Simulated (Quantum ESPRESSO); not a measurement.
# Band extrema and thermoelectric coefficients of BaTe, part 4 of 6

Wanted: the gap, valleys, effective masses and constant-relaxation-time transport of BaTe.

Quantum ESPRESSO 7.5; DFT LDA, scalar-relativistic, plane waves, GBRV ultrasoft pseudopotentials.

So far, gap on the ground-state mesh (eV): step 2 (a first look on a coarse mesh) 0.709; step 3 (relaxation) 0.490. The relaxed cell has a = 4.124 Å (conventional setting).

### Step 5. Bands over the whole zone

Transport needs the bands over the whole zone. They are solved at fixed density on 16×16×16 points, with empty bands.

Contents of nscf.in:

```
 &control
  verbosity = 'high'
    calculation='nscf',
    prefix='x',
    outdir='./tmp',
    pseudo_dir='./pseudo',
 /
 &system
  nbnd = 16
    ibrav=0,
    nat=2,
    ntyp=2,
    ecutwfc=40.0,
    ecutrho=240.0,
    occupations='fixed',
 /
 &electrons
  diago_full_acc = .true.
  diago_thr_init = 1.0d-9
    conv_thr=1.0d-12,
    mixing_beta=0.7,
    electron_maxstep=100,
 /
ATOMIC_SPECIES
 Ba    137.3270  Ba.upf
 Te    127.6000  Te.upf
CELL_PARAMETERS angstrom
     4.123972873    0.000000000    0.000000000
     0.000000000    4.123972873    0.000000000
     0.000000000    0.000000000    4.123972873
ATOMIC_POSITIONS crystal
 Ba     0.000000000   0.000000000   0.000000000
 Te     0.500000000   0.500000000   0.500000000
K_POINTS automatic
 16 16 16 0 0 0
```

The run is started by

```
$ OMP_NUM_THREADS=1 mpirun -n 4 pw.x -nk 4 -in nscf.in > nscf.out
```

Log:

```text
[banner, memory and clock lines left out]
Program PWSCF v.7.5

     Atomic positions and unit cell read from directory:
     ./tmp/x.save/

     Message from routine setup:
     using ibrav=0 with symmetry is DISCOURAGED, use correct ibrav instead

     G-vector sticks info

     bravais-lattice index     =            0
     lattice parameter (alat)  =       7.7932  a.u.
     unit-cell volume          =     473.3082 (a.u.)^3
     number of atoms/cell      =            2
     number of atomic types    =            2
     number of electrons       =        16.00
     number of Kohn-Sham states=           16
     kinetic-energy cutoff     =      40.0000  Ry
     charge density cutoff     =     240.0000  Ry
     Exchange-correlation= SLA  PZ   NOGX NOGC
                           (   1   1   0   0   0   0   0)

     celldm(1)=   7.793179  celldm(2)=   0.000000  celldm(3)=   0.000000
     celldm(4)=   0.000000  celldm(5)=   0.000000  celldm(6)=   0.000000

     crystal axes: (cart. coord. in units of alat)
               a(1) = (   1.000000   0.000000   0.000000 )
               a(2) = (   0.000000   1.000000   0.000000 )
               a(3) = (   0.000000   0.000000   1.000000 )

     reciprocal axes: (cart. coord. in units 2 pi/alat)
               b(1) = (  1.000000  0.000000  0.000000 )
               b(2) = (  0.000000  1.000000  0.000000 )
               b(3) = (  0.000000  0.000000  1.000000 )

     PseudoPot. # 1 for Ba read from file:
     ./pseudo/Ba.upf
     Pseudo is Ultrasoft + core correction, Zval = 10.0
     Using radial grid of  907 points,  7 beta functions with:
                l(1) =   0
                l(2) =   0
                l(3) =   1
                l(4) =   1
                l(5) =   2
                l(6) =   2
                l(7) =   3
     Q(r) pseudized with  6 coefficients,  rinner =    1.700   1.700   1.700
                                                       1.700   1.700   1.700
                                                       1.700

     PseudoPot. # 2 for Te read from file:
     ./pseudo/Te.upf
     Pseudo is Ultrasoft + core correction, Zval =  6.0
     Using radial grid of  891 points,  5 beta functions with:
                l(1) =   0
                l(2) =   0
                l(3) =   1
                l(4) =   1
                l(5) =   2
     Q(r) pseudized with  6 coefficients,  rinner =    1.800   1.800   1.800
                                                       1.800   1.800

     atomic species   valence    mass     pseudopotential
     Ba               10.00   137.32700     Ba( 1.00)
     Te                6.00   127.60000     Te( 1.00)

     48 Sym. Ops., with inversion, found

   Cartesian axes

     site n.     atom                  positions (alat units)
         1        Ba     tau(   1) = (   0.0000000   0.0000000   0.0000000  )
         2        Te     tau(   2) = (   0.5000000   0.5000000   0.5000000  )

   Crystallographic axes

     site n.     atom                  positions (cryst. coord.)
         1        Ba     tau(   1) = (  0.0000000  0.0000000  0.0000000  )
         2        Te     tau(   2) = (  0.5000000  0.5000000  0.5000000  )

     number of k points=   165
                       cart. coord. in units 2pi/alat
        k(    1) = (   0.0000000   0.0000000   0.0000000), wk =   0.0004883
        k(    2) = (   0.0000000   0.0000000   0.0625000), wk =   0.0029297
        k(    3) = (   0.0000000   0.0000000   0.1250000), wk =   0.0029297
        k(    4) = (   0.0000000   0.0000000   0.1875000), wk =   0.0029297
        k(    5) = (   0.0000000   0.0000000   0.2500000), wk =   0.0029297
        k(    6) = (   0.0000000   0.0000000   0.3125000), wk =   0.0029297
        [...]

                       cryst. coord.
        k(    1) = (   0.0000000   0.0000000   0.0000000), wk =   0.0004883
        k(    2) = (   0.0000000   0.0000000   0.0625000), wk =   0.0029297
        k(    3) = (   0.0000000   0.0000000   0.1250000), wk =   0.0029297
        k(    4) = (   0.0000000   0.0000000   0.1875000), wk =   0.0029297
        k(    5) = (   0.0000000   0.0000000   0.2500000), wk =   0.0029297
        k(    6) = (   0.0000000   0.0000000   0.3125000), wk =   0.0029297
        [...]

     Dense  grid:    29711 G-vectors     FFT dimensions: (  40,  40,  40)

     Smooth grid:    16279 G-vectors     FFT dimensions: (  32,  32,  32)

     Dynamical RAM for                 wfc:       0.49 MB

     Dynamical RAM for     wfc (w. buffer):       0.49 MB

     Dynamical RAM for           str. fact:       0.91 MB

     Dynamical RAM for           local pot:       0.00 MB

     Dynamical RAM for          nlocal pot:       1.17 MB

     Dynamical RAM for                qrad:       4.64 MB

     Dynamical RAM for          rho,v,vnew:       2.82 MB

     Dynamical RAM for           G-vectors:       1.82 MB

     Dynamical RAM for          h,s,v(r/c):       0.05 MB

     Dynamical RAM for          <psi|beta>:       0.01 MB

     Dynamical RAM for                 psi:       0.99 MB

     Dynamical RAM for                hpsi:       0.99 MB

     Dynamical RAM for                spsi:       0.99 MB

     Dynamical RAM for      wfcinit/wfcrot:       0.99 MB

     Dynamical RAM for           addusdens:      40.34 MB

     The potential is recalculated from file :
     ./tmp/x.save/charge-density

     negative rho (up, down):  8.896E-02 0.000E+00
     Starting wfcs are   17 randomized atomic wfcs

     Band Structure Calculation
     Davidson diagonalization with overlap

     Computing kpt #:     1  of    42 on this pool

     Computing kpt #:     2  of    42 on this pool

     Computing kpt #:     3  of    42 on this pool

     Computing kpt #:     4  of    42 on this pool

     Computing kpt #:     5  of    42 on this pool

     Computing kpt #:     6  of    42 on this pool

     Computing kpt #:     7  of    42 on this pool

     Computing kpt #:     8  of    42 on this pool

     Computing kpt #:     9  of    42 on this pool

     Computing kpt #:    10  of    42 on this pool

     Computing kpt #:    11  of    42 on this pool

     Computing kpt #:    12  of    42 on this pool

     Computing kpt #:    13  of    42 on this pool
     c_bands:  1 eigenvalues not converged

     Computing kpt #:    14  of    42 on this pool

     Computing kpt #:    15  of    42 on this pool

     Computing kpt #:    16  of    42 on this pool

[...]
Computing kpt #:    35  of    42 on this pool

     Computing kpt #:    36  of    42 on this pool

     Computing kpt #:    37  of    42 on this pool

     Computing kpt #:    38  of    42 on this pool

     Computing kpt #:    39  of    42 on this pool

     Computing kpt #:    40  of    42 on this pool

     Computing kpt #:    41  of    42 on this pool

     Computing kpt #:    42  of    42 on this pool

     ethr =  1.00E-09,  avg # of iterations = 57.6

     End of band structure calculation

          k = 0.0000 0.0000 0.0000 (  2007 PWs)   bands (ev):

   -19.7948  -4.7581  -4.7581  -4.7581  -2.6440   7.7464   7.7464   7.7464
     8.5735   8.5735  10.8467  12.9054  12.9054  12.9054  15.1098  15.1098

          k = 0.0000 0.0000 0.0625 (  2015 PWs)   bands (ev):

   -19.7932  -4.8014  -4.7553  -4.7553  -2.5972   7.4261   7.7219   7.7219
     8.5986   8.8084  11.0415  12.9080  12.9080  12.9217  14.9477  15.1631

          k = 0.0000 0.0000 0.1250 (  2015 PWs)   bands (ev):

   -19.7887  -4.9167  -4.7473  -4.7473  -2.4705   6.8351   7.6524   7.6524
     8.6728   9.2304  11.5285  12.9274  12.9274  12.9693  14.5505  15.3007

          k = 0.0000 0.0000 0.1875 (  2008 PWs)   bands (ev):

   -19.7820  -5.0721  -4.7351  -4.7351  -2.2933   6.2063   7.5495   7.5495
     8.7925   9.7503  12.1356  12.9878  12.9878  13.0447  14.0495  15.4622

     [... levels at further points cut ...]
          k =-0.5000-0.5000-0.5000 (  2008 PWs)   bands (ev):

   -19.6776  -5.1348  -5.1348  -5.1348  -1.5237   4.8219   4.8219   4.8219
    13.0269  13.0269  13.0269  15.0508  15.0508  15.0508  15.0518  15.0518

     highest occupied, lowest unoccupied level (ev):     8.0830    8.5735

     XML data file, pseudopotentials, collected wavefunctions
```

Run time: 14 s. Hardware: 4 MPI ranks of Arm Neoverse V2, shared host; peak memory 0.09 GiB; 55 s of CPU time.

Numbers from this step:

```yaml
gap_on_the_band_mesh: 0.4905 eV
```

### Step 6. Bands along a path

The levels are followed along a path through the zone.

A path through the symmetry points, for the eye.

bands.in, as its differences from nscf.in of step 5:

```diff
@@ -2,3 +2,3 @@
   verbosity = 'high'
-    calculation='nscf',
+    calculation='bands',
     prefix='x',
@@ -33,3 +33,12 @@
  Te     0.500000000   0.500000000   0.500000000
-K_POINTS automatic
- 16 16 16 0 0 0
+K_POINTS crystal
+ 50
+   0.000000000  0.000000000  0.000000000 1
+   0.000000000  0.062500000  0.000000000 1
+   0.000000000  0.125000000  0.000000000 1
+   0.000000000  0.187500000  0.000000000 1
+   0.000000000  0.250000000  0.000000000 1
+   0.000000000  0.312500000  0.000000000 1
+   0.000000000  0.375000000  0.000000000 1
+   0.000000000  0.437500000  0.000000000 1
+      [... 42 more points cut here ...]
```

The run is started by

```
$ OMP_NUM_THREADS=1 mpirun -n 4 pw.x -nk 4 -in bands.in > bands.out
```

Log:

```text
[banner, memory and clock lines left out]
Program PWSCF v.7.5

     Atomic positions and unit cell read from directory:
     ./tmp/x.save/

     Message from routine setup:
     using ibrav=0 with symmetry is DISCOURAGED, use correct ibrav instead

     G-vector sticks info

     bravais-lattice index     =            0
     lattice parameter (alat)  =       7.7932  a.u.
     unit-cell volume          =     473.3082 (a.u.)^3
     number of atoms/cell      =            2
     number of atomic types    =            2
     number of electrons       =        16.00
     number of Kohn-Sham states=           16
     kinetic-energy cutoff     =      40.0000  Ry
     charge density cutoff     =     240.0000  Ry
     Exchange-correlation= SLA  PZ   NOGX NOGC
                           (   1   1   0   0   0   0   0)

     celldm(1)=   7.793179  celldm(2)=   0.000000  celldm(3)=   0.000000
     celldm(4)=   0.000000  celldm(5)=   0.000000  celldm(6)=   0.000000

     crystal axes: (cart. coord. in units of alat)
               a(1) = (   1.000000   0.000000   0.000000 )
               a(2) = (   0.000000   1.000000   0.000000 )
               a(3) = (   0.000000   0.000000   1.000000 )

     reciprocal axes: (cart. coord. in units 2 pi/alat)
               b(1) = (  1.000000  0.000000  0.000000 )
               b(2) = (  0.000000  1.000000  0.000000 )
               b(3) = (  0.000000  0.000000  1.000000 )

     PseudoPot. # 1 for Ba read from file:
     ./pseudo/Ba.upf
     Pseudo is Ultrasoft + core correction, Zval = 10.0
     Using radial grid of  907 points,  7 beta functions with:
                l(1) =   0
                l(2) =   0
                l(3) =   1
                l(4) =   1
                l(5) =   2
                l(6) =   2
                l(7) =   3
     Q(r) pseudized with  6 coefficients,  rinner =    1.700   1.700   1.700
                                                       1.700   1.700   1.700
                                                       1.700

     PseudoPot. # 2 for Te read from file:
     ./pseudo/Te.upf
     Pseudo is Ultrasoft + core correction, Zval =  6.0
     Using radial grid of  891 points,  5 beta functions with:
                l(1) =   0
                l(2) =   0
                l(3) =   1
                l(4) =   1
                l(5) =   2
     Q(r) pseudized with  6 coefficients,  rinner =    1.800   1.800   1.800
                                                       1.800   1.800

     atomic species   valence    mass     pseudopotential
     Ba               10.00   137.32700     Ba( 1.00)
     Te                6.00   127.60000     Te( 1.00)

     48 Sym. Ops., with inversion, found

   Cartesian axes

     site n.     atom                  positions (alat units)
         1        Ba     tau(   1) = (   0.0000000   0.0000000   0.0000000  )
         2        Te     tau(   2) = (   0.5000000   0.5000000   0.5000000  )

   Crystallographic axes

     site n.     atom                  positions (cryst. coord.)
         1        Ba     tau(   1) = (  0.0000000  0.0000000  0.0000000  )
         2        Te     tau(   2) = (  0.5000000  0.5000000  0.5000000  )

     number of k points=    50
                       cart. coord. in units 2pi/alat
        k(    1) = (   0.0000000   0.0000000   0.0000000), wk =   0.0400000
        k(    2) = (   0.0000000   0.0625000   0.0000000), wk =   0.0400000
        k(    3) = (   0.0000000   0.1250000   0.0000000), wk =   0.0400000
        k(    4) = (   0.0000000   0.1875000   0.0000000), wk =   0.0400000
        k(    5) = (   0.0000000   0.2500000   0.0000000), wk =   0.0400000
        k(    6) = (   0.0000000   0.3125000   0.0000000), wk =   0.0400000
        [...]

                       cryst. coord.
        k(    1) = (   0.0000000   0.0000000   0.0000000), wk =   0.0400000
        k(    2) = (   0.0000000   0.0625000   0.0000000), wk =   0.0400000
        k(    3) = (   0.0000000   0.1250000   0.0000000), wk =   0.0400000
        k(    4) = (   0.0000000   0.1875000   0.0000000), wk =   0.0400000
        k(    5) = (   0.0000000   0.2500000   0.0000000), wk =   0.0400000
        k(    6) = (   0.0000000   0.3125000   0.0000000), wk =   0.0400000
        [...]

     Dense  grid:    29711 G-vectors     FFT dimensions: (  40,  40,  40)

     Smooth grid:    16279 G-vectors     FFT dimensions: (  32,  32,  32)

     Dynamical RAM for                 wfc:       0.49 MB

     Dynamical RAM for     wfc (w. buffer):       0.49 MB

     Dynamical RAM for           str. fact:       0.91 MB

     Dynamical RAM for           local pot:       0.00 MB

     Dynamical RAM for          nlocal pot:       1.17 MB

     Dynamical RAM for                qrad:       4.64 MB

     Dynamical RAM for          rho,v,vnew:       2.82 MB

     Dynamical RAM for           G-vectors:       1.82 MB

     Dynamical RAM for          h,s,v(r/c):       0.05 MB

     Dynamical RAM for          <psi|beta>:       0.01 MB

     Dynamical RAM for                 psi:       0.99 MB

     Dynamical RAM for                hpsi:       0.99 MB

     Dynamical RAM for                spsi:       0.99 MB

     Dynamical RAM for      wfcinit/wfcrot:       0.99 MB

     Dynamical RAM for           addusdens:      40.34 MB

     The potential is recalculated from file :
     ./tmp/x.save/charge-density

     negative rho (up, down):  8.896E-02 0.000E+00
     Starting wfcs are   17 randomized atomic wfcs

     Band Structure Calculation
     Davidson diagonalization with overlap

     Computing kpt #:     1  of    13 on this pool

     Computing kpt #:     2  of    13 on this pool

     Computing kpt #:     3  of    13 on this pool

     Computing kpt #:     4  of    13 on this pool

     Computing kpt #:     5  of    13 on this pool

     Computing kpt #:     6  of    13 on this pool

     Computing kpt #:     7  of    13 on this pool

     Computing kpt #:     8  of    13 on this pool

     Computing kpt #:     9  of    13 on this pool

     Computing kpt #:    10  of    13 on this pool

     Computing kpt #:    11  of    13 on this pool

     Computing kpt #:    12  of    13 on this pool

     Computing kpt #:    13  of    13 on this pool

     ethr =  1.00E-09,  avg # of iterations = 49.4

     End of band structure calculation

          k = 0.0000 0.0000 0.0000 (  2007 PWs)   bands (ev):

   -19.7948  -4.7581  -4.7581  -4.7581  -2.6440   7.7464   7.7464   7.7464
     8.5735   8.5735  10.8467  12.9054  12.9054  12.9054  15.1098  15.1098

          k = 0.0000 0.0625 0.0000 (  2015 PWs)   bands (ev):

   -19.7932  -4.8014  -4.7553  -4.7553  -2.5972   7.4261   7.7219   7.7219
     8.5986   8.8084  11.0415  12.9080  12.9080  12.9217  14.9477  15.1631

          k = 0.0000 0.1250 0.0000 (  2015 PWs)   bands (ev):

   -19.7887  -4.9167  -4.7473  -4.7473  -2.4705   6.8351   7.6524   7.6524
     8.6728   9.2304  11.5285  12.9274  12.9274  12.9693  14.5505  15.3007

          k = 0.0000 0.1875 0.0000 (  2008 PWs)   bands (ev):

   -19.7820  -5.0721  -4.7351  -4.7351  -2.2933   6.2063   7.5495   7.5495
     8.7925   9.7503  12.1356  12.9878  12.9878  13.0447  14.0495  15.4622

     [... levels at further points cut ...]
          k = 0.5000 0.5000 0.0000 (  2048 PWs)   bands (ev):

   -19.7142  -5.2600  -5.2600  -4.6269  -2.0013   5.9613   5.9613   8.0830
     8.8904  10.7072  11.0011  11.0011  14.6250  14.6250  14.8555  15.5074

     XML data file, pseudopotentials, collected wavefunctions
```

The job ended after 4.7 s (4 MPI ranks; peak memory 0.09 GiB; 18 s of CPU time).

Electronic bands along the path, in eV, zero at the Fermi or highest occupied level of the dense run; v1 is the highest filled band, c1 the lowest empty one:

```
    point     v3     v2     v1    c1    c2    c3    c4
        Γ  -0.34  -0.34  -0.34  0.49  0.49  2.76  4.82
        X  -3.72  -0.96  -0.96  1.44  4.14  5.24  5.33
        M  -2.12  -2.12   0.00  0.81  2.62  2.92  2.92
        Γ  -0.34  -0.34  -0.34  0.49  0.49  2.76  4.82
        R  -3.26  -3.26  -3.26  4.94  4.94  4.94  6.97
        X  -3.72  -0.96  -0.96  1.44  4.14  5.24  5.33
jump to R  -3.26  -3.26  -3.26  4.94  4.94  4.94  6.97
        M  -2.12  -2.12   0.00  0.81  2.62  2.92  2.92
```

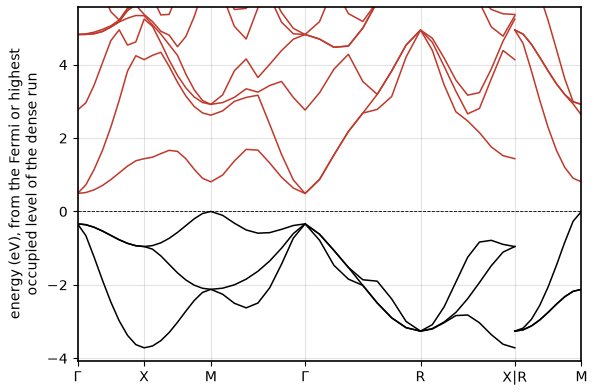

Electronic bands along the path; lines of filled and empty bands in two colours.

On this path the gap is indirect, 0.49 eV, with the valence top at M and the conduction bottom at Γ. The least direct gap is 0.81 eV.

[end of part 4 of 6]

[Launcher and loader lines and one remark on files are left out of these logs.]

[Logs are printed without paths, hosts, clocks, repeated set-up lines and the standing remarks that a program may print on its own settings, such as how far it seeks lower states.]

[Hosts, paths, dates, database ids (printed as entryN), source tags and the programs' standing remarks are cut or masked in the printed files.]
